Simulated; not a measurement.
# SrTiO3 (Tausonite): G0W0 levels on several kinds of atomic data

Wanted: the error that frozen cores and pseudisation leave in GW for SrTiO3 (Tausonite).

Main program and level: unnamed code; G0W0 on PBE, plane waves, several kinds of atomic data.

### 1. Set-up

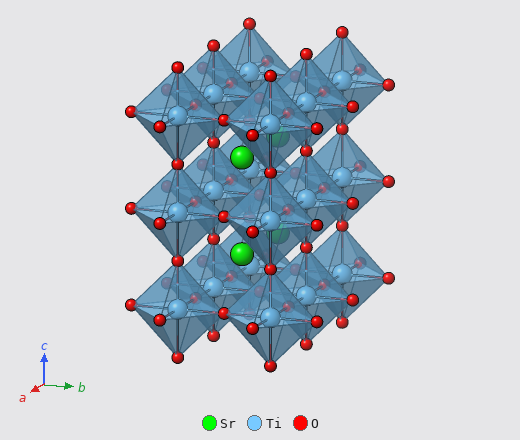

The starting structure, seen from a free direction (strontium green, titanium blue, oxygen red). 2×1×2 cells are drawn. Some periodic images of atoms are drawn too.

The cell and positions come from the Crystallography Open Database and are kept as given unless a step says otherwise.

### 2. PAW set soft_1 data

G0W0 replaces the xc potential by the self-energy, built once from these orbitals. Only a window of levels is corrected, while the sums run over the empty bands that the input names. This step takes PAW set soft_1 files.

This step: G0W0 on PBE, plane waves, PAW; PAW set soft_1.

input.yaml

```yaml
crystal:
  lattice:
    - [3.90528, 0.0, 0.0]
    - [0.0, 3.90528, 0.0]
    - [0.0, 0.0, 3.90528]
  atoms:
    - { symbol: Sr, position: [0.5, 0.5, 0.5] }
    - { symbol: Ti, position: [0.0, 0.0, 0.0] }
    - { symbol: O, position: [0.5, 0.0, 0.0] }
    - { symbol: O, position: [0.0, 0.5, 0.0] }
    - { symbol: O, position: [0.0, 0.0, 0.5] }
kpoints:
  mp_grid: { grid: [4, 4, 4] }
hamiltonian:
  xc: pbe
  pseudopotentials: { kind: paw, paw: { folder: soft_1 } }
scf:
  occupations: { method: fixed }
gw:
  n_empty_bands: 248
  ecut_chi: 150.0
  qp_bands: [v6, c3]
  qp_kpoints: [[0, 0, 0]]
  screening: { model: contour_deformation }
```

On the command line:

```bash
dft run input.yaml --threads 3 --pin off --max-ram 92160MiB --backend cuda --events-out ev --progress --plain --runs-dir out --devices 1 --max-vram 13GiB
```

Numbers of over 12 decimals in the logs are rounded to 6 here.

Output:

```text
GPUs: using 1 of 1 available (devices: 1).
Engine: dft, x86_64-unknown-linux-gnu
Pseudopotentials: kind: paw
Pseudopotential: Sr, paw, valence charge 10, recommended cutoff 420 eV (normal), soft_1/Sr.paw
Pseudopotential: Ti, paw, valence charge 12, recommended cutoff 420 eV (normal), soft_1/Ti.paw
Pseudopotential: O, paw, valence charge 6, recommended cutoff 420 eV (normal), soft_1/O.paw
Functional definition: PBE
  parameter kappa = 0.804
  parameter beta = 0.066725
  exchange = pbe_x(kappa = kappa, mu = beta*pi^2/3)
  correlation = pbe_c(beta = beta)
device memory: the entry about to start is reckoned to put 0.6 GiB on a device that reports 41.0 GiB free (of which the cap on the GPU budget leaves the run 13.0 GiB)
GPU FFT provider: cuFFT
GPU libraries: cuBLAS 13.8.2, cuFFT 12.4.0, cuSOLVER 12.3.4
Crystal: 5 atoms, lattice volume = 59.560 Å³
Basis set: ecut = 420 eV, 1189 PW (Γ)
Bands: 25, of which v1, the nominal top of the filled ones, is band 20 counted from 1 (19 counted from 0)
Symmetry: 48 space group operations
Space group: Pm-3m (ITA 221), of the structure as read, at distance tolerance 3.9e-5 Å
k-points: 10 of 64
Non-local potential: Sr, projectors of the file, l = 0: 3, l = 1: 2, l = 2: 2
Non-local potential: Ti, projectors of the file, l = 0: 3, l = 1: 2, l = 2: 3, l = 3: 1
Non-local potential: O, projectors of the file, l = 0: 2, l = 1: 2, l = 2: 1
PAW form: soft (Blöchl's): semilocal exchange-correlation on the pseudo side does not see the compensation charge
PAW one-centre angular grid: Sr, 110 points (default); XC on 64 Gauss nodes
PAW one-centre angular grid: Ti, 590 points (default); XC on 64 Gauss nodes
PAW one-centre angular grid: O, 110 points (default); XC on 64 Gauss nodes
Initial density: superposition of atomic densities (chi_scale 0.1, normalization cell, long waves kept (reshape's long-wave potential 0.00 eV rms))
Initial wavefunctions: pseudopotential atomic-orbital guess
GPU buffer pool allocated for 19683 grid points (all kernels)
GPU transforms: local potential and band sums: pruned to the plane-wave sphere, on 25×27×27
Functional: x = pbe(κ = 0.804, μ = 0.219515), c = pbe(β = 0.066725)
SCF iter   1: F=—  HF=-7754.623308 eV  |F-HF|=—  |Δ(HF+E_count)|=         —  Δρ=4.99e-2  dr2=1.45e0  ethr=3.10e-3  ⟨swp⟩=4.2  Hψ=1029  notcnv=0  defer=22
preconditioner: auto → Resta (q_TF=auto, 2.553 Å⁻¹)  ε∞=5.2  [insulator: Δε(μ)=2.219 eV  Ē_g=12.922 eV  n_scr=18 (ndim 8)  ℏωp=26.4 eV  f_vac=0.000  ε∞_Penn≈5.2]
SCF iter   2: F=—  HF=-7754.485718 eV  |F-HF|=—  |Δ(HF+E_count)|=   1.38e-1  Δρ=2.74e-2  dr2=3.85e-1  ethr=3.10e-3  ⟨swp⟩=2.0  Hψ=369  notcnv=0  defer=15
SCF iter   3: F=—  HF=-7754.490329 eV  |F-HF|=—  |Δ(HF+E_count)|=   4.61e-3  Δρ=1.62e-2  dr2=1.58e-1  ethr=9.63e-4  ⟨swp⟩=2.1  Hψ=462  notcnv=0  defer=20
SCF iter   4: F=—  HF=-7754.475410 eV  |F-HF|=—  |Δ(HF+E_count)|=   1.49e-2  Δρ=5.42e-3  dr2=1.21e-2  ethr=3.96e-4  ⟨swp⟩=2.3  Hψ=382  notcnv=0  defer=20
SCF iter   5: F=—  HF=-7754.479453 eV  |F-HF|=—  |Δ(HF+E_count)|=   4.04e-3  Δρ=1.42e-3  dr2=8.53e-4  ethr=3.02e-5  ⟨swp⟩=2.6  Hψ=471  notcnv=0  defer=24
SCF iter   6: F=—  HF=-7754.480148 eV  |F-HF|=—  |Δ(HF+E_count)|=   6.95e-4  Δρ=2.71e-4  dr2=3.94e-5  ethr=2.13e-6  ⟨swp⟩=2.5  Hψ=434  notcnv=0  defer=25
SCF iter   7: F=—  HF=-7754.480216 eV  |F-HF|=—  |Δ(HF+E_count)|=   6.84e-5  Δρ=8.87e-5  dr2=5.66e-6  ethr=9.86e-8  ⟨swp⟩=2.0  Hψ=387  notcnv=0  defer=15
SCF iter   8: F=—  HF=-7754.480217 eV  |F-HF|=—  |Δ(HF+E_count)|=   1.35e-6  Δρ=1.93e-5  dr2=2.26e-7  ethr=1.41e-8  ⟨swp⟩=2.5  Hψ=389  notcnv=0  defer=15
SCF iter   9: F=-7754.480217 eV  HF=-7754.480217 eV  |F-HF|=2.20e-9  |Δ(HF+E_count)|=   4.55e-8  Δρ=2.30e-6  dr2=3.09e-9  ethr=2.50e-10  ⟨swp⟩=9.4  Hψ=984  notcnv=0
SCF 1 converged in 9 iterations: F = -7754.480217 eV  dr2 = 3.09e-9
[...]
device memory: the entry about to start is reckoned to put 0.7 GiB on a device that reports 40.8 GiB free (of which the cap on the GPU budget leaves the run 13.0 GiB)
NSCF: frozen V_eff on 10 k-points, pencils in batches of 32, up to order 100
[...]
device memory: the entry about to start is reckoned to put 3.6 GiB on a device that reports 51.4 GiB free (of which the cap on the GPU budget leaves the run 13.0 GiB)
NSCF: frozen V_eff on 10 k-points
G₀W₀ screening: q 1/10
[... further progress lines ...]
SCF converged after 9 iterations
Free energy (F): -7754.480217 eV
Harris-Foulkes:  -7754.480217 eV  (|F-HF|=2.20e-9)
Internal energy: -7754.480217 eV  (E = F + TS)
E sigma→0 (E₀):  -7754.480217 eV
Fermi energy:    9.965625 eV
--- Per-component energies (eV) ---
  E_band       = -206.063134
  E_kinetic    = 1022.195433
  E_local      = -2455.870121  (includes V_loc(G=0)·N_el)
  E_nonlocal   = 447.031024
  E_hartree    = 851.731704
  E_xc         = -510.500355
  E_vxc        = -580.830245  (∫ρ·V_xc dr)
  E_paw        = -4217.975206  (= ΣΔE_a)
  E_vpaw       = -342.054259  (= ΣTr[D̂ρ^β])
  E_aug_tail   = 0.002245  (compensation charges beyond the density's cutoff)
  E_ewald      = -2891.094941
  E_smearing   = -0.000000  (= −TS)
  E_closure    = -0.000000  (closes the sum)
  Σ components = -7754.480217   (vs F -7754.480217, Δ=0.00e0)
--- Band table (eV; the first three rows and the last of 10) ---
  k-point 0: bands = [... 16 lower, 8.7976, 9.6269, 9.6269, 9.6269, 11.8380, 11.8380, 11.8380, 14.2923, ... 1 higher]
  k-point 1: bands = [... 16 lower, 8.3073, 8.3641, 9.3844, 9.3844, 11.9183, 12.8943, 12.8943, 14.3013, ... 1 higher]
  k-point 2: bands = [... 16 lower, 7.6173, 7.9967, 9.2503, 9.2503, 12.0026, 13.7559, 13.7559, 14.3067, ... 1 higher]
  k-point 9: bands = [... 16 lower, 6.2415, 9.9656, 9.9656, 9.9656, 14.4354, 14.4354, 14.4354, 16.9445, ... 1 higher]
--- G₀W₀: contour deformation, 7 samples at zero and on the imaginary axis and 1 off it, 64 q-points, 248 empty bands' worth ---
  eigenvalues of the whole cell's RPA ε∞ on this k-mesh (on a slab, of 1 + 4πα/V) = 6.5417, 6.5417, 6.5417; static W/v taken at q = 0 is 0.152866
  bands read: the sum over 268 bands ends inside a degenerate multiplet in 2 slots, whose members it reads at an even weight; the widest, k=9: bands 268 to 270 (counted from 1) at 1/3 each
    ik  band        ε_KS         Σx   Σc(E_QP)       V_xc       Z   E_QP_lin       E_QP  E_QP is
     0    15      8.7976   -24.9744     4.7995   -19.6945  0.7037     8.3108     8.3172  root
     0    16      8.7976   -24.9744     4.7995   -19.6945  0.7037     8.3108     8.3172  root
     0    17      8.7976   -24.9744     4.7995   -19.6945  0.7037     8.3108     8.3172  root
     0    18      9.6269   -26.3914     4.4803   -21.5155  0.7250     9.2281     9.2313  root
     0    19      9.6269   -26.3914     4.4803   -21.5155  0.7250     9.2281     9.2313  root
     0    20      9.6269   -26.3914     4.4803   -21.5155  0.7250     9.2281     9.2313  root
     0    21     11.8380   -12.6250    -6.5376   -20.3031  0.7368    13.0070    12.9785  root
     0    22     11.8380   -12.6250    -6.5376   -20.3031  0.7368    13.0070    12.9785  root
     0    23     11.8380   -12.6250    -6.5376   -20.3031  0.7368    13.0070    12.9785  root
```

It took 9.8 s on 1 × NVIDIA H100 80GB HBM3 (shared by 6 runs) with 3 threads of AMD EPYC 7R13 (Zen 3), shared host; peak memory 1.1 GiB; 12 s of CPU time.

This step gave:

```
bands summed                                 : 268
RPA ε∞ on this mesh (eigenvalues)            : 6.542, 6.542, 6.542
plane waves in the screening matrix          : 251
q-points in the mesh                         : 64
least direct G0W0 gap on the computed points : 3.747 eV
```

### 3. Hard PAW data

This step: G0W0 on PBE, plane waves, PAW.

input.yaml, as its differences from that of step 2:

```diff
@@ -15,3 +15,3 @@
   xc: pbe
-  pseudopotentials: { kind: paw, paw: { folder: soft_1 } }
+  pseudopotentials: { kind: paw, source: dft }
 scf:
```

Output:

```text
GPUs: using 1 of 1 available (devices: 1).
[...]
GPU FFT provider: cuFFT
GPU libraries: cuBLAS 13.8.2, cuFFT 12.4.0, cuSOLVER 12.3.4
Crystal: 5 atoms, lattice volume = 59.560 Å³
Basis set: ecut = 930 eV, 3887 PW (Γ)
Bands: 25, of which v1, the nominal top of the filled ones, is band 20 counted from 1 (19 counted from 0)
[... 1 set-up line left out ...]
[...]
k-points: 10 of 64
[...]
GPU buffer pool allocated for 91125 grid points (all kernels)
[...]
SCF iter   1: F=—  HF=-7757.085053 eV  |F-HF|=—  |Δ(HF+E_count)|=         —  Δρ=8.97e-2  dr2=7.04e0  ethr=3.10e-3  ⟨swp⟩=4.4  Hψ=991  notcnv=0  defer=18
[...]
SCF iter  10: F=-7755.093056 eV  HF=-7755.093056 eV  |F-HF|=3.02e-9  |Δ(HF+E_count)|=   4.13e-8  Δρ=2.56e-6  dr2=4.16e-9  ethr=2.50e-10  ⟨swp⟩=8.1  Hψ=938  notcnv=0
SCF 1 converged in 10 iterations: F = -7755.093056 eV  dr2 = 4.16e-9
[...]
NSCF: frozen V_eff on 10 k-points, pencils in batches of 32, up to order 100
[...]
NSCF: frozen V_eff on 10 k-points
G₀W₀ screening: q 1/10
[... further progress lines ...]
SCF converged after 10 iterations
Free energy (F): -7755.093056 eV
[...]
Internal energy: -7755.093056 eV  (E = F + TS)
E sigma→0 (E₀):  -7755.093056 eV
Fermi energy:    9.980848 eV
[...]
--- Band table (eV; the first three rows and the last of 10) ---
  k-point 0: bands = [... 16 lower, 8.8079, 9.6331, 9.6331, 9.6331, 11.8425, 11.8425, 11.8425, 14.2993, ... 1 higher]
  k-point 1: bands = [... 16 lower, 8.3164, 8.3740, 9.3916, 9.3916, 11.9229, 12.9018, 12.9018, 14.3084, ... 1 higher]
  k-point 2: bands = [... 16 lower, 7.6298, 8.0063, 9.2580, 9.2580, 12.0074, 13.7671, 13.7671, 14.3139, ... 1 higher]
  k-point 9: bands = [... 16 lower, 6.2544, 9.9808, 9.9808, 9.9808, 14.4495, 14.4495, 14.4495, 16.9528, ... 1 higher]
[...]
0    15      8.8079   -24.9699     4.7730   -19.6871  0.7035     8.2908     8.2981  root
     0    16      8.8079   -24.9699     4.7730   -19.6871  0.7035     8.2908     8.2981  root
     0    17      8.8079   -24.9699     4.7730   -19.6871  0.7035     8.2908     8.2981  root
     0    18      9.6331   -26.3824     4.4487   -21.5049  0.7247     9.2006     9.2043  root
     0    19      9.6331   -26.3824     4.4487   -21.5049  0.7247     9.2006     9.2043  root
     0    20      9.6331   -26.3824     4.4487   -21.5049  0.7247     9.2006     9.2043  root
     0    21     11.8425   -12.6133    -6.5545   -20.2866  0.7369    12.9885    12.9613  root
     0    22     11.8425   -12.6133    -6.5545   -20.2866  0.7369    12.9885    12.9613  root
     0    23     11.8425   -12.6133    -6.5545   -20.2866  0.7369    12.9885    12.9613  root
```

Run time: 9.9 s. Hardware: 1 × NVIDIA H100 80GB HBM3 (shared by 6 runs) with 3 threads; peak memory 1.3 GiB.

This step gave:

```yaml
bands_summed: 268
rpa_eps_infinity_on_this_mesh_eigenvalues: 6.549, 6.549, 6.549
plane_waves_in_the_screening_matrix: 251
q_points_in_the_mesh: 64
least_direct_g0w0_gap_on_the_computed_points: 3.757 eV
```

### 4. Norm-conserving data

This step: G0W0 on PBE, plane waves, norm-conserving pseudopotentials.

input.yaml, as its differences from that of step 3:

```diff
@@ -15,3 +15,3 @@
   xc: pbe
-  pseudopotentials: { kind: paw, source: dft }
+  pseudopotentials: { kind: nc }
 scf:
```

Output:

```text
GPUs: using 1 of 1 available (devices: 1).
[...]
GPU FFT provider: cuFFT
GPU libraries: cuBLAS 13.8.2, cuFFT 12.4.0, cuSOLVER 12.3.4
Crystal: 5 atoms, lattice volume = 59.560 Å³
Basis set: ecut = 1240 eV, 5887 PW (Γ)
Bands: 25, of which v1, the nominal top of the filled ones, is band 20 counted from 1 (19 counted from 0)
[... 1 set-up line left out ...]
[...]
k-points: 10 of 64
[...]
0    18      9.6837   -26.4043     4.4602   -21.5134  0.7249     9.2493     9.2531  root
     0    19      9.6837   -26.4043     4.4602   -21.5134  0.7249     9.2493     9.2531  root
     0    20      9.6837   -26.4043     4.4602   -21.5134  0.7249     9.2493     9.2531  root
     0    21     11.9028   -12.5846    -6.5398   -20.2541  0.7373    13.0603    13.0325  root
     0    22     11.9028   -12.5846    -6.5398   -20.2541  0.7373    13.0603    13.0325  root
     0    23     11.9028   -12.5846    -6.5398   -20.2541  0.7373    13.0603    13.0325  root
[key lines of the parts left out:]
SCF converged after 8 iterations
Free energy (F): -3950.873871 eV
Fermi energy:    10.034209 eV
```

Elapsed: 13 s, on 1 × NVIDIA H100 80GB HBM3 (shared by 6 runs) with 3 threads; peak memory 1.4 GiB; 18 s of CPU time.

Numbers from this step:

- bands summed: 268
- RPA ε∞ on this mesh (eigenvalues): 6.522, 6.522, 6.522
- plane waves in the screening matrix: 251
- least direct G0W0 gap on the computed points: 3.779 eV

### 5. All-electron data

This step: G0W0 on PBE, plane waves, all-electron datasets made for the crystal.

input.yaml, as its differences from that of step 4:

```diff
@@ -15,3 +15,3 @@
   xc: pbe
-  pseudopotentials: { kind: nc }
+  pseudopotentials: { kind: all_electron }
 scf:
```

Output:

```text
GPUs: using 1 of 1 available (devices: 1).
[...]
GPU FFT provider: cuFFT
GPU libraries: cuBLAS 13.8.2, cuFFT 12.4.0, cuSOLVER 12.3.4
Crystal: 5 atoms, lattice volume = 59.560 Å³
Basis set: ecut = 2805 eV, 20005 PW (Γ), exchange–correlation on 144×144×144 points (8 copies of the dense FFT grid, shifted against one another)
Bands: 51, of which v1, the nominal top of the filled ones, is band 42 counted from 1 (41 counted from 0)
[...]
0    40     11.9451   -26.3799     4.4485   -21.5051  0.7248    11.5150    11.5188  root
     0    41     11.9451   -26.3799     4.4485   -21.5051  0.7248    11.5150    11.5188  root
     0    42     11.9451   -26.3799     4.4485   -21.5051  0.7248    11.5150    11.5188  root
     0    43     14.1543   -12.6127    -6.5640   -20.2908  0.7370    15.2954    15.2685  root
     0    44     14.1543   -12.6127    -6.5640   -20.2908  0.7370    15.2954    15.2685  root
     0    45     14.1543   -12.6127    -6.5640   -20.2908  0.7370    15.2954    15.2685  root
[key lines of the parts left out:]
SCF converged after 10 iterations
Free energy (F): -115905.826272 eV
Fermi energy:    12.292938 eV
```

It took 35 s on 1 × NVIDIA H100 80GB HBM3 (shared by 6 runs) with 3 threads; peak memory 2.9 GiB; 59 s of CPU time.

Numbers from this step:

| Item | Value |
| --- | --- |
| bands summed | 290 |
| RPA ε∞ on this mesh (eigenvalues) | 6.549, 6.549, 6.549 |
| plane waves in the screening matrix | 251 |
| least direct G0W0 gap on the computed points | 3.750 eV |

### 6. The levels at Γ

PBE levels at Γ, in eV from the top filled level at Γ, which need not be the valence top:

| band | PAW set soft_1 | hard PAW | norm-conserving | all-electron |
| --- | --- | --- | --- | --- |
| v6 | -0.829 | -0.825 | -0.821 | -0.825 |
| v5 | -0.829 | -0.825 | -0.821 | -0.825 |
| v4 | -0.829 | -0.825 | -0.821 | -0.825 |
| v3 | 0.000 | 0.000 | 0.000 | 0.000 |
| v2 | 0.000 | 0.000 | 0.000 | 0.000 |
| v1 | 0.000 | 0.000 | 0.000 | 0.000 |
| c1 | 2.211 | 2.209 | 2.219 | 2.209 |
| c2 | 2.211 | 2.209 | 2.219 | 2.209 |
| c3 | 2.211 | 2.209 | 2.219 | 2.209 |

G0W0 levels at Γ, in eV from the top filled level at Γ, which need not be the valence top:

```
band  PAW set soft_1  hard PAW  norm-conserving  all-electron
  v6          -0.914    -0.906           -0.901        -0.908
  v5          -0.914    -0.906           -0.901        -0.908
  v4          -0.914    -0.906           -0.901        -0.908
  v3           0.000     0.000            0.000         0.000
  v2           0.000     0.000            0.000         0.000
  v1           0.000     0.000            0.000         0.000
  c1           3.747     3.757            3.779         3.750
  c2           3.747     3.757            3.779         3.750
  c3           3.747     3.757            3.779         3.750
```

Times are wall times on 1 × NVIDIA H100 80GB HBM3 (shared by 6 runs) with 3 threads of AMD EPYC 7R13 (Zen 3), shared host, good to a factor of about two.

```csv
data,cutoff (eV),plane waves,electrons,time,host memory (GiB)
PAW set soft_1,420,1189,40.0,9.8 s,1.1
hard PAW,930,3887,40.0,9.9 s,1.3
norm-conserving,1240,5887,40.0,13 s,1.4
all-electron,2805,20005,84.0,35 s,2.9
```

### 7. What came out

```
PAW set soft_1  : direct gap at Γ 3.75 eV (start 2.21 eV)
hard PAW        : direct gap at Γ 3.76 eV (start 2.21 eV)
norm-conserving : direct gap at Γ 3.78 eV (start 2.22 eV)
all-electron    : direct gap at Γ 3.75 eV (start 2.21 eV)
settings        : 4×4×4 mesh, 248 empty bands, screening to 150 eV
```

What this shows: Against the all-electron run, the direct G0W0 gap at Γ differs by −0.002 eV (PAW set soft_1), +0.01 eV (hard PAW) and +0.03 eV (norm-conserving), and the starting gap by +0.002, +0.0002 and +0.01 eV. The largest difference in any level is +0.03 eV, for c1 on norm-conserving data. All runs share mesh, empty bands and screening cutoff, which are modest; harder data converge more slowly in bands, so part of the differences is basis error. This is the ideal cubic cell; many perovskites, halides above all, are cubic only on average, and local tilts or off-centring can widen the gap. The many-body steps are scalar-relativistic: spin-orbit coupling is not in them.

[Paths, hosts, dates, memory and timing lines, banners, echoed tables and standing remarks are left out of the program output.]

[Logs are printed without paths, hosts, clocks, repeated set-up lines and the standing remarks that a program may print on its own settings, such as how far it seeks lower states.]

[Runs of the session that timed out or met a known fault of the program may be left out.]

[Cells called generated may have been cut or substituted from an entry of the Crystallography Open Database or the Materials Project.]

[Hosts, paths, dates, database ids (printed as entryN), source tags and the programs' standing remarks are cut or masked in the printed files.]
